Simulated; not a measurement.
Run report: CaLaAl4, single-point calculation

The run: single-point calculation of CaLaAl4 (F-43m, 6 atoms in the cell). Method and program: DFT PBEsol, scalar-relativistic, plane waves, PAW, no spin polarisation.

The structure derives from a Materials Project entry. Figures and captions count atoms from 1; the log counts them from 0 in places.

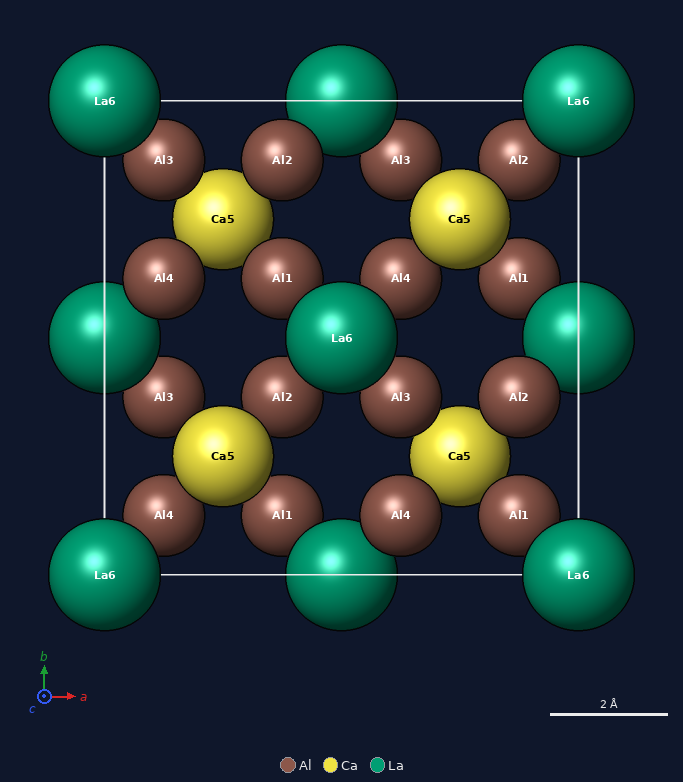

The input geometry (spheres-only view of the cell 4 times as large as that of the calculation, set on its symmetry axes, along the c axis; atoms are numbered from 1 in the order of the input). An atom can appear more than once, as a periodic image.

## Input
```yaml
crystal:
  lattice:
    - [0.0, 4.0572642, 4.0572642]
    - [4.0572642, 0.0, 4.0572642]
    - [4.0572642, 4.0572642, 0.0]
  atoms:
    - { symbol: Al, position: [0.62504633, 0.12486101, 0.62504633] }
    - { symbol: Al, position: [0.62504633, 0.62504633, 0.12486101] }
    - { symbol: Al, position: [0.62504633, 0.62504633, 0.62504633] }
    - { symbol: Al, position: [0.12486101, 0.62504633, 0.62504633] }
    - { symbol: Ca, position: [0.25, 0.25, 0.25] }
    - { symbol: La, position: [0.0, 0.0, 0.0] }
basis:
  ecutwfc: 420
kpoints:
  mp_grid: { grid: [4, 4, 4] }
hamiltonian:
  xc: pbesol
scf:
  occupations: { method: gaussian, width: 0.1 }
output:
  forces: true
  stress: true
  eigenvalues: true
```

Hardware: 8 threads of Arm Neoverse V1, 24 GiB of memory available, shared host.

Command:
```bash
dft run input.yaml --threads 8 --pin off --max-ram 14336MiB --backend cpu --events-out ev --progress --plain --runs-dir out
```

## What the program printed
```
Engine: dft, aarch64-unknown-linux-gnu
Pseudopotentials: kind: paw
Pseudopotential: Al, paw, valence charge 3, recommended cutoff 420 eV (normal), Al.paw
Pseudopotential: Ca, paw, valence charge 10, recommended cutoff 420 eV (normal), Ca.paw
Pseudopotential: La, paw, valence charge 11, recommended cutoff 420 eV (normal), La.paw
Functional definition: PBEsol
  exchange = pbesol_x
  correlation = pbesol_c
Crystal: 6 atoms, lattice volume = 133.576 Å³
Basis set: ecut = 420 eV, 2637 PW (Γ), exchange–correlation on 80×80×80 points (8 copies of the dense FFT grid, shifted against one another)
Bands: 23, of which v1, the nominal top of the filled ones, is band 17 counted from 1 (16 counted from 0)
Symmetry: 24 space group operations
Space group: F-43m (ITA 216), of the structure as read, at distance tolerance 5.1e-5 Å
k-points: 8 of 64 (time reversal used)
Non-local potential: Al, projectors of the file, l = 0: 2, l = 1: 2, l = 2: 1
Non-local potential: Ca, projectors of the file, l = 0: 3, l = 1: 2, l = 2: 2
Non-local potential: La, projectors of the file, l = 0: 3, l = 1: 2, l = 2: 2, l = 3: 3
PAW form: soft (Blöchl's): semilocal exchange-correlation on the pseudo side does not see the compensation charge
PAW frozen core: Al, regenerated for the run's functional, and the local potential with it (the file was generated under x = pbe(κ = 0.804, μ = 0.2195149727645171), c = pbe(β = 0.06672455060314922))
PAW frozen core: Ca, regenerated for the run's functional, and the local potential with it (the file was generated under x = pbe(κ = 0.804, μ = 0.2195149727645171), c = pbe(β = 0.06672455060314922))
PAW frozen core: La, regenerated for the run's functional, and the local potential with it (the file was generated under x = pbe(κ = 0.804, μ = 0.2195149727645171), c = pbe(β = 0.06672455060314922))
PAW one-centre angular grid: Al, 110 points (default); XC on 64 Gauss nodes
PAW one-centre angular grid: Ca, 110 points (default); XC on 64 Gauss nodes
PAW one-centre angular grid: La, 590 points (default); XC on 64 Gauss nodes
Initial density: superposition of atomic densities (neutral atoms: chi_scale 0, normalization atom), corrected by the library's trained network
Initial wavefunctions: pseudopotential atomic-orbital guess
Functional: x = pbesol(κ = 0.804, μ = 0.12345679012345678), c = pbesol(β = 0.046)
SCF iter   1: F=—  HF=-10055.707716 eV  |F-HF|=—  |Δ(HF+E_count)|=         —  Δρ=2.45e-3  dr2=1.01e-2  ethr=1.77e-3  ⟨swp⟩=6.9  Hψ=958  notcnv=0
preconditioner: auto → none  [insulator: Δε(μ)=0.267 eV  Ē_g=4.567 eV  σ=0.100 eV  W_gap=0.62  n_scr=14 (ndim 8)  ℏωp=13.2 eV  f_vac=0.000  D(μ)=5.13/eV (n_scr^D=50)  ε∞_Penn≈9.4]
SCF iter   2: F=—  HF=-10055.707753 eV  |F-HF|=—  |Δ(HF+E_count)|=   3.70e-5  Δρ=1.25e-3  dr2=3.56e-3  ethr=3.05e-5  ⟨swp⟩=2.0  Hψ=338  notcnv=0  defer=1
SCF iter   3: F=—  HF=-10055.707233 eV  |F-HF|=—  |Δ(HF+E_count)|=   5.21e-4  Δρ=6.78e-4  dr2=7.85e-4  ethr=1.08e-5  ⟨swp⟩=2.0  Hψ=288  notcnv=0  defer=4
SCF iter   4: F=—  HF=-10055.707177 eV  |F-HF|=—  |Δ(HF+E_count)|=   5.58e-5  Δρ=2.88e-4  dr2=1.91e-4  ethr=2.38e-6  ⟨swp⟩=2.0  Hψ=230  notcnv=0  defer=3
SCF iter   5: F=—  HF=-10055.707143 eV  |F-HF|=—  |Δ(HF+E_count)|=   3.42e-5  Δρ=7.97e-5  dr2=1.46e-5  ethr=5.78e-7  ⟨swp⟩=2.0  Hψ=247  notcnv=0  defer=3
SCF iter   6: F=—  HF=-10055.707188 eV  |F-HF|=—  |Δ(HF+E_count)|=   4.58e-5  Δρ=2.41e-5  dr2=1.37e-6  ethr=4.42e-8  ⟨swp⟩=2.0  Hψ=285  notcnv=0  defer=1
SCF iter   7: F=—  HF=-10055.707188 eV  |F-HF|=—  |Δ(HF+E_count)|=   2.86e-7  Δρ=8.68e-6  dr2=2.69e-7  ethr=4.16e-9  ⟨swp⟩=2.5  Hψ=266  notcnv=0
SCF iter   8: F=-10055.707188 eV  HF=-10055.707188 eV  |F-HF|=8.88e-9  |Δ(HF+E_count)|=   7.09e-8  Δρ=1.86e-6  dr2=1.17e-8  ethr=3.03e-10  ⟨swp⟩=8.0  Hψ=841  notcnv=0
SCF 1 converged in 8 iterations: F = -10055.707188 eV  dr2 = 1.17e-8
  greatest PAW one-centre occupation: 0.995 electrons in one spin orbital (limit 2), on the Ca atom at site 4 (counted from 0), in its partial waves of l = 0
SCF converged after 8 iterations
Free energy (F): -10055.707188 eV
Harris-Foulkes:  -10055.707188 eV  (|F-HF|=8.88e-9)
Internal energy: -10055.681640 eV  (E = F + TS)
E sigma→0 (E₀):  -10055.694414 eV
Entropy (-TS):   -0.025548 eV (-4.258 meV/atom)
Fermi energy:    8.432833 eV
--- Per-component energies (eV) ---
  E_band       = -153.610241
  E_kinetic    = 558.817930
  E_local      = -1206.422792  (includes V_loc(G=0)·N_el)
  E_nonlocal   = 203.251994
  E_hartree    = 433.547818
  E_xc         = -430.186747
  E_vxc        = -432.162066  (∫ρ·V_xc dr)
  E_paw        = -7984.315494  (= ΣΔE_a)
  E_vpaw       = -144.190456  (= ΣTr[D̂ρ^β])
  E_aug_tail   = -0.000016  (compensation charges beyond the density's cutoff)
  E_ewald      = -1630.739193
  E_core_change = 0.364860  (= ΣΔE_core)
  E_smearing   = -0.025548  (= −TS)
  E_closure    = 0.000000  (closes the sum)
  Σ components = -10055.707188   (vs F -10055.707188, Δ=0.00e0)
--- Forces (eV/Å), atoms counted from 1 ---
  atom   1  Al    -0.01424747     0.01424747    -0.01424747
  atom   2  Al    -0.01424747    -0.01424747     0.01424747
  atom   3  Al     0.01424747     0.01424747     0.01424747
  atom   4  Al     0.01424747    -0.01424747    -0.01424747
  atom   5  Ca     0.00000000    -0.00000000     0.00000000
  atom   6  La    -0.00000000    -0.00000000    -0.00000000
  max |Σ_I F_I| component: 7.29e-17 eV/Å
--- Stress (GPa, compression-positive) ---
       -2.330254      -0.000000      -0.000000
       -0.000000      -2.330254       0.000000
       -0.000000       0.000000      -2.330254
  P = ⅓ Tr σ = -2.3303 GPa (-23.303 kbar)
--- Band table (eV; the first three rows and the last of 8) ---
  k-point 0: bands = ["-32.3364", "-24.1888", "-13.4843", "-13.4843", "-13.4843", "-7.9800", "-7.9800", "-7.9800", "-0.1880", "4.9398", "5.5599", "5.5599", "5.5599", "6.4238", "6.4238", "6.4238", "6.5815", "6.5815", "9.2586", "10.3738", "10.3738", "10.3738", "10.3890"]
  k-point 1: bands = ["-32.3363", "-24.1887", "-13.4850", "-13.4850", "-13.4850", "-8.0036", "-7.9809", "-7.9809", "0.2498", "3.3890", "5.0420", "5.0420", "5.5335", "6.5032", "6.5032", "7.8003", "7.8003", "7.9256", "9.7202", "10.1316", "10.1316", "10.1322", "10.3638"]
  k-point 2: bands = ["-32.3363", "-24.1886", "-13.4858", "-13.4858", "-13.4857", "-8.0261", "-7.9817", "-7.9817", "1.0306", "2.1391", "4.7309", "4.7309", "5.4229", "6.9770", "6.9770", "8.4533", "8.4533", "8.5413", "9.8792", "9.8792", "10.0183", "10.3343", "10.3343"]
  k-point 7: bands = ["-32.3362", "-24.1886", "-13.4892", "-13.4879", "-13.4815", "-8.0088", "-8.0070", "-7.9882", "1.6111", "1.7644", "4.0711", "4.3686", "6.7121", "7.0838", "7.1041", "7.5532", "8.8649", "9.0162", "9.4521", "9.9835", "10.0759", "10.1125", "10.1447"]
```

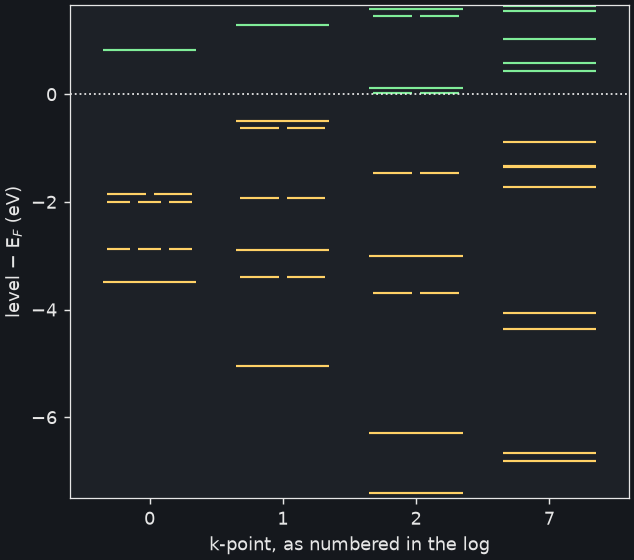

Kohn–Sham levels near the Fermi level (dotted) at the few k-points that the log prints; levels within 0.02 eV of each other stand side by side. The system is metallic on the full mesh.

## Key numbers

```csv
quantity,value
outcome,converged
space group (tolerance 0.01 Å),F-43m (216)
electrons treated,33
free energy,−10055.7072 eV
Fermi energy,8.433 eV
gap on the k-point mesh,none (metallic)
pressure,−2.33 GPa
largest force (length of the vector),0.025 eV/Å
wall time,1.2 s (CPU time 4 s)
peak memory,0.44 GiB
```
